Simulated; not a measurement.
## Electronic structure of Al$_{2}$O$_{3}$ in real space

The calculation's input:

```
crystal:
  lattice:
    - [2.8217274771, 0.0, 0.0]
    - [-1.4108637386, 2.4436876777, 0.0]
    - [0.0, 0.0, 7.3559]
  atoms:
    - { symbol: Al, position: [0.0, 0.0, 0.1965477898] }
    - { symbol: Al, position: [0.0, 0.0, 0.8034522102] }
    - { symbol: O, position: [0.3333333333, 0.6666666667, 0.2931655293] }
    - { symbol: O, position: [0.6666666667, 0.3333333333, 0.0] }
    - { symbol: O, position: [0.3333333333, 0.6666666667, 0.7068344707] }
basis:
  ecutwfc: 520.0
kpoints:
  mp_grid: { grid: [9, 9, 4] }
hamiltonian:
  xc: lda
  pseudopotentials: { kind: paw, paw: { folder: soft_1 } }
  dispersion: d3bj
scf:
  occupations: { method: gaussian, width: 0.05 }
output:
  forces: true
  stress: true
  eigenvalues: true
  write_density: true
  write_potential: true
  elf: true
  volumetric_format: npy
```

Command:

```sh
dft run input.yaml --threads 1 --pin off --max-ram 2048MiB --backend cpu --events-out ev --progress --plain --runs-dir out
```

Below, planes, directions and counts refer to the conventional cell (a = 2.82 Å, b = 2.82 Å, c = 7.36 Å, α = 90.00°, β = 90.00°, γ = 120.00°).

Space group P-6m2; a structure from a database of computed crystals, not necessarily the ambient phase; not relaxed (largest force 0.7 eV/Å); computed pressure about −8 GPa in this cell; PAW files of the earlier set (soft_1).

Method: DFT LDA+D3(BJ), scalar-relativistic, plane waves, PAW.

Core electrons are frozen (PAW), and the valence fields are smoothed inside the atomic spheres.

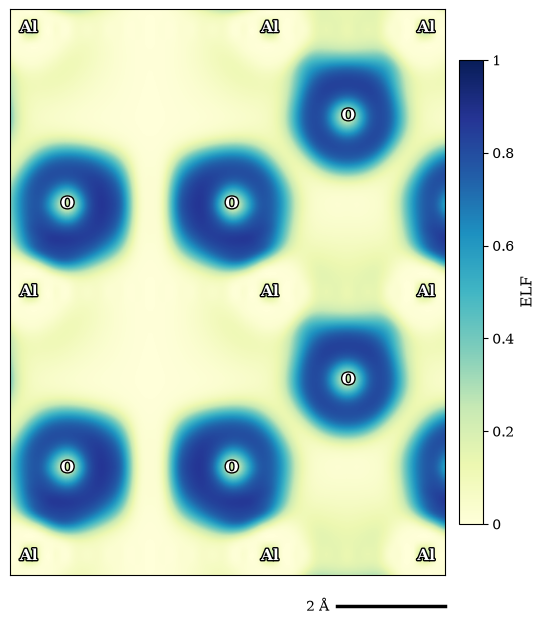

Figure 1. Electron localisation function on the (110) plane of the conventional cell.

> What do the fields say about this system?

- The plane passes through Al and O nuclei.
- Al–O (1.78 Å): the ELF peaks at about 0.85 in the valence shell of O, 0.7 Å from its nucleus, and is about 0.80 at the midpoint.
- The ELF also peaks beside O, away from the bonds: lone-pair regions.

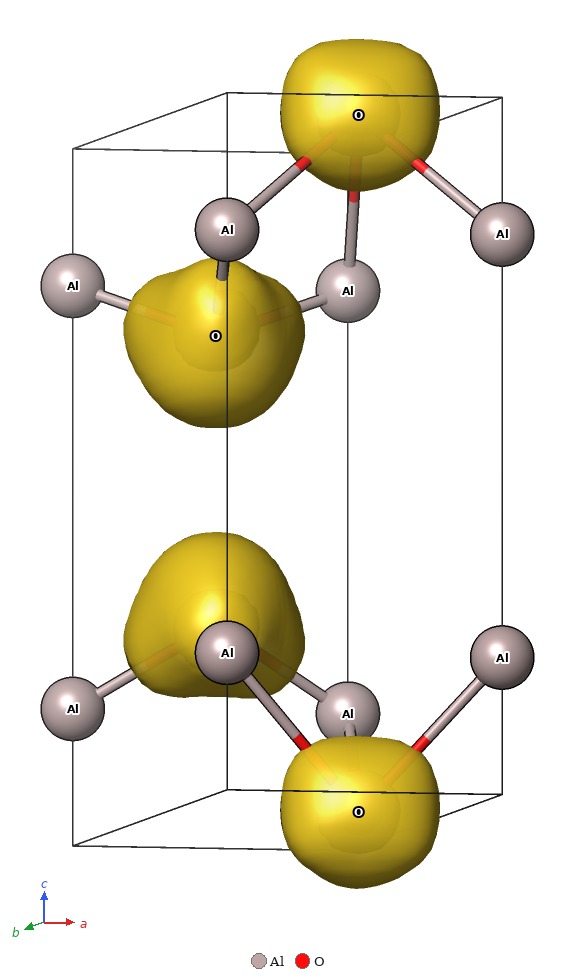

Figure 2. Isosurface of the electron localisation function at 0.75 (yellow), seen at an oblique angle. Only the valence region is drawn (cores and ρ < 0.01 e/Å³ removed). Sticks mark near contacts.

> Where are the electrons localised?

At this value the surface marks out two regions on O in which the atom's valence shell and bonds are merged and one region wrapped around O (its valence shell), counted in one cell of 5 atoms. Regions shared between cells count once.

> Does the calculation make it a metal, or give it a gap?

It is gapped, with a Kohn–Sham gap of 4.8 eV on the k-point mesh, an upper bound to the gap of this method.

Time and hardware: the LDA+D3(BJ) single point behind this (5 atoms in its input) took 11 s of wall time on one thread of Arm Neoverse N1, with a peak memory of 0.32 GiB. The host was shared, so the time is rough. The program was a development build.
